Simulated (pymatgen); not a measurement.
# Two forms of Na₃FeO₄ told apart by their powder lines

Na₃FeO₄ is shown here in two structures: monoclinic P2/c with a = 5.636 Å, b = 6.324 Å, c = 5.146 Å and β = 109.8°, and orthorhombic Pmn2₁ with a = 7.486 Å, b = 5.986 Å and c = 5.456 Å; both cells were computed by DFT. Both are simulations from the crystal structure: X-rays of 0.6887 Å, from 0° to 19°, kinematic theory, the atoms at rest. Lines under 1 % of the strongest are left out.

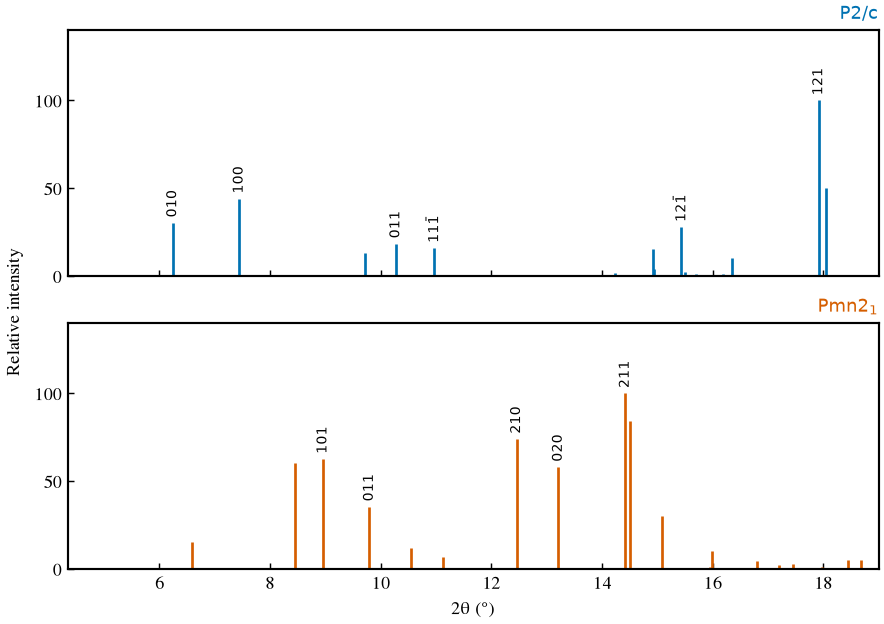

A line at 7.45° (44 %) points to P2/c: Pmn2₁ has none within 0.6° of it. A line at 12.46° (74 %) points to Pmn2₁: P2/c has none within 0.6° of it. The P2/c form takes 10.8 Å³ an atom, the Pmn2₁ form 15.3 Å³. The simulation doesn't tell which of the two is stable.

What the underlying runs cost (pymatgen, X-ray powder pattern, Na3FeO4): 2 runs, 1.3 s each, on 1 thread of Arm Neoverse V2, shared host.
